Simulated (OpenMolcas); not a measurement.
**Run report: Ti³⁺, multiconfigurational calculation**

System: Ti³⁺, among 6 point charges of −2.2 e at 1.97 Å, trigonal antiprism (D3d), axial distortion 0.9, whose field is part of the energies.
Method: state-averaged CASSCF, active space 1 electron in the shell 3d, basis ANO-RCC-VDZP, DKH2 scalar Hamiltonian, spin-orbit coupling by RASSI with atomic mean-field integrals (OpenMolcas).

### Summary

| quantity | value |
| --- | --- |
| outcome | converged |
| energy of the lowest spin-free term | −861.75216 hartree |
| energy of the lowest spin-orbit level | −861.75269 hartree |
| largest spread among components of a term | 0.0 cm⁻¹ |
| hardware | 1 thread of Arm Neoverse V1, 24 GiB of memory available, shared host |
| wall time | 1.9 s |

### Notes

Caveats: point charges lack covalency, field too small at true ligand charges.

### The input
```
&GATEWAY
Coord
1

Ti 0.0 0.0 0.0
Basis=ANO-RCC-VDZP
Group=XYZ
NoMove
AngMom=0.0 0.0 0.0
AMFI
XField
3 Angstrom 0
0.000000 1.492673 1.285623 -2.200000
1.292693 -0.746337 1.285623 -2.200000
1.292693 0.746337 -1.285623 -2.200000
&SEWARD
&RASSCF
FileOrb=start.orb
Symmetry=1
Spin=2
nActEl=1 0 0
Inactive=3 6
Ras2=5 0
CIRoot=5 5 1
SDav=5
CIMx=300
Iter=120 100
PrWF=0.3
OrbListing=Nothing
MaxOrb=0
>>> COPY $Project.JobIph JOB001
&RASSI
NrOfJobIphs=1 5
1 2 3 4 5
IphNames
JOB001
EJob
SpinOrbit
DIPRint=1.0
SOCoupling=1000.0
Subsets=2
Property=9
'ANGMOM' 1 'ANGMOM' 2 'ANGMOM' 3 'MLTPL  1' 1 'MLTPL  1' 2 'MLTPL  1' 3
'AMFI' 1 'AMFI' 2 'AMFI' 3
SOProperty=3
'ANGMOM' 1 'ANGMOM' 2 'ANGMOM' 3
```

The file start.orb holds starting orbitals from an earlier step. A driver script formed the levels outside the program, from RASSI's spin-orbit matrix and the active-space energies, averaged over the components of each term or state.

Launched with:
```bash
OMP_NUM_THREADS=1 MOLCAS_MEM=1689 MOLCAS_PROJECT=a pymolcas a.inp > a.log  # once for each step of the input, in one work folder
```

### The program's output (extracts)
```
--- SEWARD ---
Basis set label: TI.ANO-RCC...5S4P2D1F.

      Electronic valence basis set:
      ------------------
      Associated Effective Charge  22.000000 au
      Associated Actual Charge     22.000000 au
      Nuclear Model: Point charge

      Shell  nPrim  nBasis  Cartesian Spherical Contaminant
         s      21       5        X
         p      15       4        X
         d      10       2                 X
         f       6       1                 X
                  Relativistic Douglas-Kroll-Hess integrals:
                    - DKH order of Hamiltonian: 2
                    - DKH order of Properties : 0
                  Atomic mean-field integrals
--- RASSCF ---
Wave function specifications:
      -----------------------------

      Number of closed shell electrons          18
      Number of electrons in active shells       1
      Max number of holes in RAS1 space          0
      Max nr of electrons in RAS3 space          0
      Number of inactive orbitals                9
      Number of active orbitals                  5
      Number of secondary orbitals              20
      Spin quantum number                      0.5
      State symmetry                             1
Orbital specifications:
      -----------------------

      Symmetry species                           1   2
                                                ag  au
      Frozen orbitals                            0   0
      Inactive orbitals                          3   6
      Active orbitals                            5   0
      RAS1 orbitals                              0   0
      RAS2 orbitals                              5   0
      RAS3 orbitals                              0   0
      Secondary orbitals                         7  13
      Deleted orbitals                           0   0
      Number of basis functions                 15  19
      Number of CSFs                             5
      Number of root(s) required                 5
      Iter CI   SX   CI       RASSCF       Energy    max ROT     max BLB   max BLB  Level Ln srch  Step   QN
          iter iter root      energy       change     param      element    value   shift minimum  type update
 Nr of preliminary CI iterations:   1
        1   1    8    0  -861.64944120    0.00E+00  -1.76E-01*   6  12 2 -2.58E-01*  0.51   0.00    SX    NO
        2   1    8    0  -861.72130606   -7.19E-02* -6.61E-02    4  10 2  3.86E-02*  0.59   0.00    SX    NO
        3   1    8    0  -861.72431400   -3.01E-03* -4.53E-02    4  10 2  9.75E-03*  0.59   0.00    SX    NO
        4   1    7    0  -861.72482613   -5.12E-04* -3.25E-02    4  10 2  2.84E-03*  0.58   0.00    SX    NO
        5   1    7    0  -861.72498875   -1.63E-04* -4.36E-02    6   9 1  1.41E-03*  0.58   2.50    LS   YES
        6   1    7    0  -861.72510623   -1.17E-04*  4.08E-02    4  10 2 -3.14E-03*  0.57   1.50    QN   YES
        7   1    7    0  -861.72519170   -8.55E-05*  4.75E-02    4  10 2 -3.22E-03*  0.55   2.33    LS   YES
        8   1    7    0  -861.72523229   -4.06E-05* -1.36E-02    4  10 2 -3.51E-03*  0.54   1.15    QN   YES
        9   1    7    0  -861.72526641   -3.41E-05* -8.11E-03    4  10 2 -1.12E-03*  0.53   1.61    LS   YES
       10   1    6    0  -861.72527209   -5.69E-06* -2.78E-03    6  12 2  3.05E-04*  0.53   1.02    QN   YES
       11   1    6    0  -861.72527290   -8.09E-07* -1.28E-03    4   7 2  1.08E-04*  0.53   1.46    LS   YES
       12   1    6    0  -861.72527299   -8.90E-08*  9.62E-04    3  12 2  6.54E-05   0.53   1.00    QN   YES
       13   1    5    0  -861.72527304   -4.41E-08* -3.51E-04    3  10 1  1.55E-05   0.53   1.34    QN   YES
       14   1    4    0  -861.72527304   -4.72E-09  -3.22E-05    6   9 2 -6.66E-06   0.53   1.12    QN   YES
      Convergence after 14 iterations
       15   1    4    0  -861.72527304   -2.70E-10  -3.22E-05    6   9 2 -2.60E-06   0.53   1.12    QN   YES
      Natural orbitals and occupation numbers for root  1
      sym 1:   0.000000   0.000000  -0.000000   0.000000   1.000000
      Natural orbitals and occupation numbers for root  2
      sym 1:  -0.000000   0.000000   0.000000   1.000000   0.000000
      Natural orbitals and occupation numbers for root  3
      sym 1:  -0.000000  -0.000000   1.000000  -0.000000  -0.000000
::    RASSCF root number  1 Total energy:   -861.75216250
::    RASSCF root number  2 Total energy:   -861.75216249
::    RASSCF root number  3 Total energy:   -861.73180578
::    RASSCF root number  4 Total energy:   -861.69511724
::    RASSCF root number  5 Total energy:   -861.69511719
--- RASSI ---
SPIN-FREE ENERGIES:
  (Shifted by EMIN (a.u.) =       -861.7521624976)

 SF State       Relative EMIN(au)   Rel lowest level(eV)    D:o, cm**(-1)      L_eff

     1             0.0000000000        0.0000000000              0.0000         2.0
     2             0.0000000077        0.0000002106              0.0017         2.0
     3             0.0203567140        0.5539344062           4467.7823         1.8
     4             0.0570452548        1.5522804611          12519.9863         1.9
     5             0.0570453098        1.5522819576          12519.9983         1.9
     Dipole printing threshold changed to   1.00000000E+00
Eigenvalues of complex Hamiltonian:
   -----------------------------------
  (Shifted by EMIN (a.u.) =       -861.7521624976)

 SO State       Relative EMIN(au)   Rel lowest level(eV)    D:o, cm**(-1)     J-value

     1            -0.0005272705        0.0000000000              0.0000         1.2
     2            -0.0005272705        0.0000000000              0.0000         1.2
     3             0.0005130566        0.0283087429            228.3254         1.2
     4             0.0005130566        0.0283087429            228.3254         1.2
     5             0.0203462407        0.5679971745           4581.2062         1.9
     6             0.0203462407        0.5679971745           4581.2062         1.9
     7             0.0568289404        1.5607420074          12588.2332         1.7
     8             0.0568289404        1.5607420074          12588.2332         1.7
     9             0.0572863190        1.5731879151          12688.6163         1.7
    10             0.0572863190        1.5731879151          12688.6163         1.7
Weights of the five most important spin-orbit-free states for each spin-orbit state.

 SO State  Total energy (au)           Spin-free states, spin, and weights
 -------------------------------------------------------------------------------------------------------
    1        -0.000527       1 0.5  0.4999    2 0.5  0.4999    4 0.5  0.0001    5 0.5  0.0001    3 0.5  0.0000
    2        -0.000527       1 0.5  0.4999    2 0.5  0.4999    4 0.5  0.0001    5 0.5  0.0001    3 0.5  0.0000
    3         0.000513       2 0.5  0.4999    1 0.5  0.4999    3 0.5  0.0001    5 0.5  0.0000    4 0.5  0.0000
    4         0.000513       2 0.5  0.4999    1 0.5  0.4999    3 0.5  0.0001    5 0.5  0.0000    4 0.5  0.0000
    5         0.020346       3 0.5  0.9995    5 0.5  0.0002    4 0.5  0.0002    2 0.5  0.0001    1 0.5  0.0001
    6         0.020346       3 0.5  0.9995    5 0.5  0.0002    4 0.5  0.0002    2 0.5  0.0001    1 0.5  0.0001
    7         0.056829       4 0.5  0.4999    5 0.5  0.4997    3 0.5  0.0004    1 0.5  0.0000    2 0.5  0.0000
    8         0.056829       4 0.5  0.4999    5 0.5  0.4997    3 0.5  0.0004    1 0.5  0.0000    2 0.5  0.0000
    9         0.057286       5 0.5  0.5000    4 0.5  0.4999    2 0.5  0.0001    1 0.5  0.0001    3 0.5  0.0000
   10         0.057286       5 0.5  0.5000    4 0.5  0.4999    2 0.5  0.0001    1 0.5  0.0001    3 0.5  0.0000
 -------------------------------------------------------------------------------------------------------
```

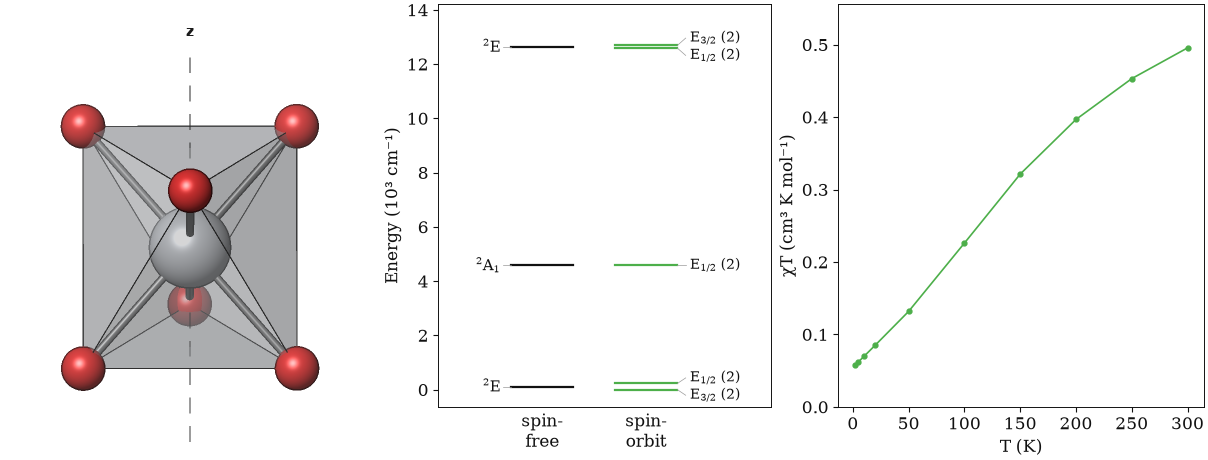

*Ti³⁺ (3d) among 6 point charges of −2.2 e at 1.97 Å, arranged as: trigonal antiprism (D3d), axial distortion 0.9, with its levels and susceptibility. Labels give the representation in O, Td, D4 or D3 as the site allows (double group for half-integer spin) where it could be assigned and, in brackets, the degeneracy; spin-free states, where drawn, share the zero of the spin-orbit levels. Powder susceptibility by Van Vleck's formula.*

The ground level is E₃/₂, a Kramers doublet, 100 % from states of spin multiplicity 2. Its principal g values are 0.00, 0.00 and 1.32, easy-axis. The next level lies at 228 cm⁻¹ (E₁/₂). The lowest spin-free state is ²E, from the free-ion D term; of the same spin there follow at 4,470 cm⁻¹ (²A₁) and 12,500 cm⁻¹ (²E) above it. χT is 0.0576 cm³ K mol⁻¹ at 2 K and 0.496 at 300 K, an effective moment of 1.99 μB.
